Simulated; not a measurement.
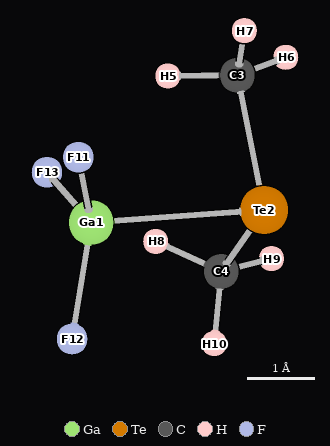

Figure 1. The structure (ball-and-stick view, seen at a tilt; atoms are numbered from 1 in the order of the input). Sticks mark near contacts.

**Single-point calculation, with input and output: C₂H₆F₃GaTe**

- system: C₂H₆F₃GaTe (Ga(TeMe2)F3)
- method: RKS PBE0-D4/def2-SVP

The geometry comes from this level: PBE-D4/def2-SVP.

### The input
```yaml
crystal:
  periodic: [false, false, false]
  atoms:
    - {symbol: Ga, position_ang: [0.587358, 0.859483, -1.724438]}
    - {symbol: Te, position_ang: [0.600006, 0.829728, 0.996353]}
    - {symbol: C, position_ang: [1.046991, -1.293930, 0.927280]}
    - {symbol: C, position_ang: [-1.548749, 0.539276, 0.871543]}
    - {symbol: H, position_ang: [0.518893, -1.679845, 0.036099]}
    - {symbol: H, position_ang: [0.707084, -1.767779, 1.865069]}
    - {symbol: H, position_ang: [2.141462, -1.396442, 0.810147]}
    - {symbol: H, position_ang: [-1.706815, -0.153529, 0.024853]}
    - {symbol: H, position_ang: [-1.921993, 0.137633, 1.829947]}
    - {symbol: H, position_ang: [-1.995626, 1.526096, 0.651679]}
    - {symbol: F, position_ang: [2.265179, 0.732100, -2.279534]}
    - {symbol: F, position_ang: [-0.326417, 2.325882, -2.130223]}
    - {symbol: F, position_ang: [-0.367364, -0.658681, -1.878755]}
basis:
  gaussian: {orbitals: def2-SVP, initial_orbitals: start.molden}
hamiltonian: {xc: pbe0, dispersion: d4}
scf: {omitted_lower_state_checks: [starts]}
output: {orbitals: {seedname: orbitals}}
```

Hardware: 4 threads of Arm Neoverse V1, 23 GiB of memory available, shared host.

Launched with:
```bash
dft run in.yaml --threads 4 --pin off --events-out ev --progress --plain --max-ram 4787MiB
```

### Log
```
Functional definition: PBE0
  name "PBE0"
  cite "Adamo & Barone, J. Chem. Phys. 110, 6158 (1999) doi:10.1063/1.478522"
  cite "Perdew, Burke & Ernzerhof, Phys. Rev. Lett. 77, 3865 (1996) doi:10.1103/PhysRevLett.77.3865"
  parent pbe
  parameter a = 0.25
  parameter kappa = 0.804
  parameter beta = 0.06672455060314922
  exchange = (1 - a)*pbe_x(kappa = kappa, mu = beta*pi^2/3) + a*exact_x
  correlation = pbe_c(beta = beta)
these checks for a lower state are left out or cut short: starts
1638 factors; integrals over basis functions are off by at most 1.2e-3 eV
mean field evaluation 1: about -69965.4811 eV, gradient 2.2e1 eV
mean field evaluation 2: about -69965.7696 eV, gradient 3.3e-1 eV
mean field evaluation 4: about -69965.9484 eV, gradient 1.6e-3 eV
mean field -69965.94840116 eV, -2571.2011791195 hartree, gradient 3.7e-5 eV, S^2 0.000000; 0 other end points of the search recorded, 0 dependent functions left out
reference -69965.94843681 eV, -2571.2011804297 hartree; 50, 50 occupied and 108, 108 virtual orbitals, 1638 factors
Total energy: -69966.27113648 eV, -2571.2130394236 hartree
Checks for a lower state left out: starts
```

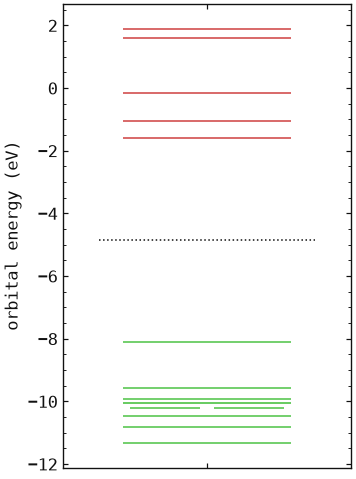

Figure 2. Orbital energies near the frontier; the dotted line parts filled from empty levels, and levels within 0.02 eV of each other stand side by side. Highest filled −8.10 eV, lowest empty −1.58 eV, 6.52 eV apart.

### Summary

| quantity | value |
| --- | --- |
| outcome | converged |
| total energy | −69966.2711 eV |
| mean-field energy | −69965.9484 eV |
| dispersion energy | −0.3227 eV |
| SCF solution under orbital rotations | stable |
| HOMO | −8.10 eV |
| LUMO | −1.58 eV |
| wall time | 3.6 s (CPU time 13 s) |
| peak memory | 0.62 GiB |
